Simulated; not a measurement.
## Run report: GaP, single-point calculation

System: GaP (2 atoms in the cell).
Method: DFT, PBEsol, plane waves, PAW, PAW set soft_1, no spin polarisation.

The structure derives from an entry of the Crystallography Open Database. Figures and captions count atoms from 1; the log counts them from 0 in places.

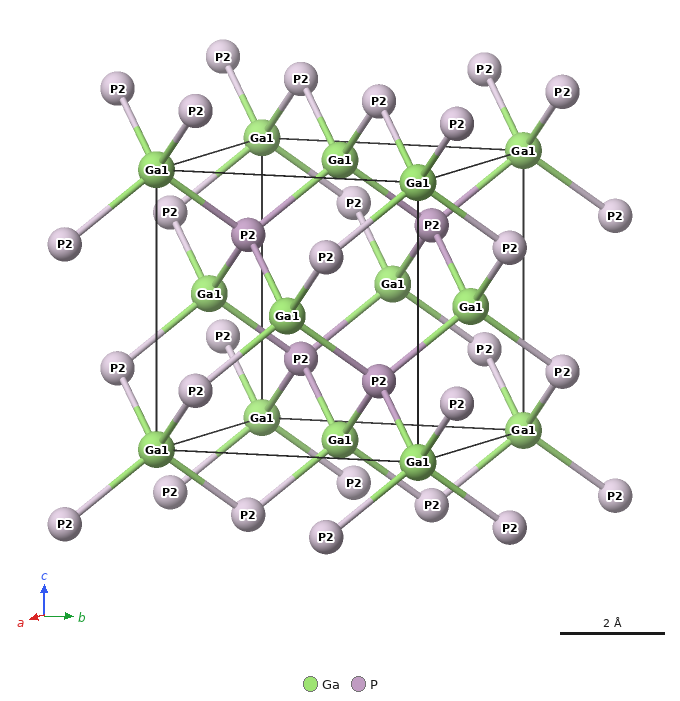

Figure 1. The structure (ball-and-stick view of the cell 4 times as large as that of the calculation, set on its symmetry axes, seen slightly off an axis; neighbours outside the cell are drawn fainter; atoms are numbered from 1 in the order of the input). An atom can appear more than once, as a periodic image.

## Input
```yaml
crystal:
  lattice:
    - [0.0, 2.7194378982, 2.7194378982]
    - [2.7194378982, 0.0, 2.7194378982]
    - [2.7194378982, 2.7194378982, 0.0]
  atoms:
    - { symbol: Ga, position: [0.0, 0.0, 0.0] }
    - { symbol: P, position: [0.75, 0.75, 0.75] }
kpoints:
  mp_grid: { grid: [8, 8, 8] }
hamiltonian:
  xc: pbesol
  pseudopotentials: { kind: paw, paw: { folder: soft_1 } }
scf:
  occupations: { method: gaussian, width: 0.02 }
  mixing: { preconditioner: ldos }
output:
  forces: true
  eigenvalues: true
  stress: true
```

Command:
```bash
dft run input.yaml --threads 2 --pin off --max-ram 6144MiB --backend cpu --events-out ev --progress --plain --runs-dir out
```

## What the program printed
```
Warning: [file] the record states the generating functional pbe (its physics header spells it `PBE`), which answers neither for hamiltonian.xc's functional nor for the pbesol family's — results may be inconsistent (PPs are generated against a specific XC)
Warning: [file] the record states the generating functional pbe (its physics header spells it `PBE`), which answers neither for hamiltonian.xc's functional nor for the pbesol family's — results may be inconsistent (PPs are generated against a specific XC)
Engine: dft, aarch64-unknown-linux-gnu
Pseudopotentials: kind: paw
Pseudopotential: Ga, paw, valence charge 13, recommended cutoff 420 eV (normal), [file]
Pseudopotential: P, paw, valence charge 5, recommended cutoff 420 eV (normal), [file]
Functional definition: PBEsol
  exchange = pbesol_x
  correlation = pbesol_c
Crystal: 2 atoms, lattice volume = 40.222 Å³
Basis set: ecut = 420 eV, 749 PW (Γ), exchange–correlation on 54×54×54 points (8 copies of the dense FFT grid, shifted against one another)
Bands: 13, of which v1, the nominal top of the filled ones, is band 9 counted from 1 (8 counted from 0)
Symmetry: 24 space group operations
Space group: F-43m (ITA 216), of the structure as read, at distance tolerance 3.4e-5 Å
k-points: 29 of 512 (time reversal used)
Non-local potential: Ga, projectors of the file, l = 0: 2, l = 1: 2, l = 2: 3, l = 3: 1
Non-local potential: P, projectors of the file, l = 0: 2, l = 1: 2, l = 2: 1
PAW form: soft (Blöchl's): semilocal exchange-correlation on the pseudo side does not see the compensation charge
PAW frozen core: Ga, regenerated for the run's functional, and the local potential with it (the file was generated under x = pbe(κ = 0.804, μ = 0.2195149727645171), c = pbe(β = 0.06672455060314922))
PAW frozen core: P, regenerated for the run's functional, and the local potential with it (the file was generated under x = pbe(κ = 0.804, μ = 0.2195149727645171), c = pbe(β = 0.06672455060314922))
PAW one-centre angular grid: Ga, 590 points (default); XC on 64 Gauss nodes
PAW one-centre angular grid: P, 110 points (default); XC on 64 Gauss nodes
Initial density: superposition of atomic densities (chi_scale 0.1, normalization cell, long waves kept (reshape's long-wave potential 0.00 eV rms))
Initial wavefunctions: pseudopotential atomic-orbital guess
Functional: x = pbesol(κ = 0.804, μ = 0.12345679012345678), c = pbesol(β = 0.046)
SCF iter   1: F=—  HF=-4484.214660 eV  |F-HF|=—  |Δ(HF+E_count)|=         —  Δρ=4.49e-2  dr2=6.23e-1  ethr=3.10e-3  ⟨swp⟩=6.3  Hψ=2614  notcnv=0
SCF iter   2: F=—  HF=-4484.194428 eV  |F-HF|=—  |Δ(HF+E_count)|=   2.02e-2  Δρ=2.20e-2  dr2=3.56e-1  ethr=3.10e-3  ⟨swp⟩=3.4  Hψ=1014  notcnv=0
SCF iter   3: F=—  HF=-4484.082444 eV  |F-HF|=—  |Δ(HF+E_count)|=   1.12e-1  Δρ=8.30e-3  dr2=4.63e-2  ethr=1.98e-3  ⟨swp⟩=3.0  Hψ=868  notcnv=0
SCF iter   4: F=—  HF=-4484.059858 eV  |F-HF|=—  |Δ(HF+E_count)|=   2.26e-2  Δρ=2.57e-3  dr2=2.47e-3  ethr=2.57e-4  ⟨swp⟩=2.3  Hψ=885  notcnv=0
SCF iter   5: F=—  HF=-4484.058800 eV  |F-HF|=—  |Δ(HF+E_count)|=   1.06e-3  Δρ=4.39e-4  dr2=5.50e-5  ethr=1.37e-5  ⟨swp⟩=2.0  Hψ=747  notcnv=0
SCF iter   6: F=—  HF=-4484.058787 eV  |F-HF|=—  |Δ(HF+E_count)|=   1.37e-5  Δρ=4.80e-5  dr2=6.05e-7  ethr=3.05e-7  ⟨swp⟩=2.8  Hψ=636  notcnv=0
SCF iter   7: F=-4484.058787 eV  HF=-4484.058787 eV  |F-HF|=5.94e-9  |Δ(HF+E_count)|=   5.60e-8  Δρ=3.61e-6  dr2=7.34e-9  ethr=5.56e-10  ⟨swp⟩=7.2  Hψ=2060  notcnv=0
SCF 1 converged in 7 iterations: F = -4484.058787 eV  dr2 = 7.34e-9
  greatest PAW one-centre occupation: 0.994 electrons in one spin orbital (limit 2), on the Ga atom at site 0 (counted from 0), in its partial waves of l = 2
```

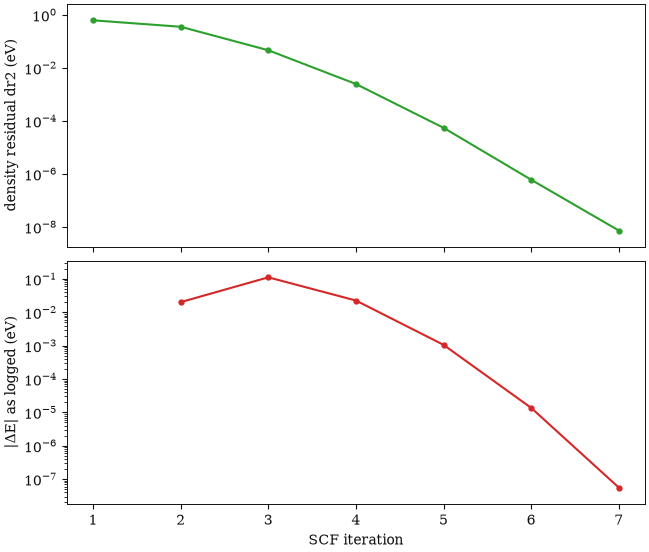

Figure 2. Convergence of the self-consistent field: density residual dr2 and size of the energy change against the SCF iteration. The residual falls at every step.

```
SCF converged after 7 iterations
Free energy (F): -4484.058787 eV
Harris-Foulkes:  -4484.058787 eV  (|F-HF|=5.94e-9)
Internal energy: -4484.058787 eV  (E = F + TS)
E sigma→0 (E₀):  -4484.058787 eV
Fermi energy:    7.813004 eV
--- Per-component energies (eV) ---
  E_band       = -59.353370
  E_kinetic    = 180.841589
  E_local      = -1672.504513  (includes V_loc(G=0)·N_el)
  E_nonlocal   = -59.179157
  E_hartree    = 1012.212597
  E_xc         = -135.180118
  E_vxc        = -117.378515  (∫ρ·V_xc dr)
  E_paw        = -2495.707648  (= ΣΔE_a)
  E_vpaw       = -415.560769  (= ΣTr[D̂ρ^β])
  E_aug_tail   = -0.000226  (compensation charges beyond the density's cutoff)
  E_ewald      = -1315.450386
  E_core_change = 0.909075  (= ΣΔE_core)
  E_smearing   = -0.000000  (= −TS)
  E_closure    = -0.000000  (closes the sum)
  Σ components = -4484.058787   (vs F -4484.058787, Δ=0.00e0)
--- Forces (eV/Å), atoms counted from 1 ---
  atom   1  Ga     0.00000000    -0.00000000    -0.00000000
  atom   2  P      0.00000000    -0.00000000     0.00000000
  max |Σ_I F_I| component: 2.41e-16 eV/Å
--- Stress (GPa, compression-positive) ---
        0.001662      -0.000000       0.000000
       -0.000000       0.001662       0.000000
       -0.000000       0.000000       0.001662
  P = ⅓ Tr σ = 0.0017 GPa (0.017 kbar)
--- Band table (eV; the first three rows and the last of 29) ---
  k-point 0: bands = ["-7.5010", "-7.5010", "-7.5010", "-7.3992", "-7.3992", "-5.5052", "7.0627", "7.0627", "7.0627", "8.8591", "10.8798", "10.8798", "10.8798"]
  k-point 1: bands = ["-7.5152", "-7.4961", "-7.4961", "-7.3993", "-7.3993", "-5.2999", "5.4091", "6.8269", "6.8269", "9.4761", "11.2354", "11.2354", "11.4648"]
  k-point 2: bands = ["-7.5464", "-7.4858", "-7.4858", "-7.3980", "-7.3980", "-4.7177", "3.1362", "6.3860", "6.3860", "9.1567", "11.7423", "11.7423", "13.3462"]
  k-point 28: bands = ["-7.6015", "-7.4615", "-7.4398", "-7.4151", "-7.3904", "-2.3804", "0.4435", "3.4053", "3.5560", "11.6603", "11.9159", "13.0842", "13.0911"]
```

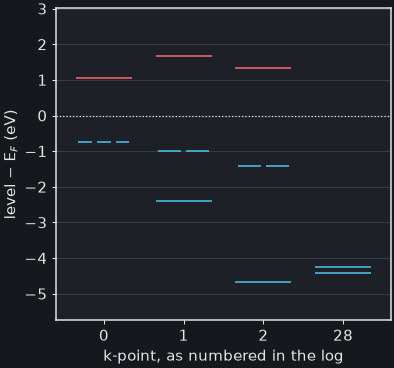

Figure 3. Kohn–Sham levels near the Fermi level (dotted) at the few k-points that the log prints; levels within 0.02 eV of each other stand side by side. Among these points the highest filled and lowest empty levels are 1.80 eV apart; the gap on the full mesh, 1.50 eV, has an edge at a point that isn't printed.

## Key numbers

```tsv
quantity	value
outcome	converged
space group (tolerance 0.01 Å)	F-43m (216)
electrons treated	18
free energy	−4484.0588 eV
Fermi energy	7.813 eV
gap on the k-point mesh	1.50 eV
pressure	0.00 GPa
largest force (length of the vector)	under 0.001 eV/Å
hardware	2 threads of Arm Neoverse V2, 24 GiB of memory available, shared host
wall time	1 s (CPU time 1.8 s)
peak memory	0.28 GiB
```

Settings chosen away from the usual ones: scf.mixing.preconditioner set to ldos; basis.ecutwfc removed. Warnings of the run: the PAW datasets were made with another functional.
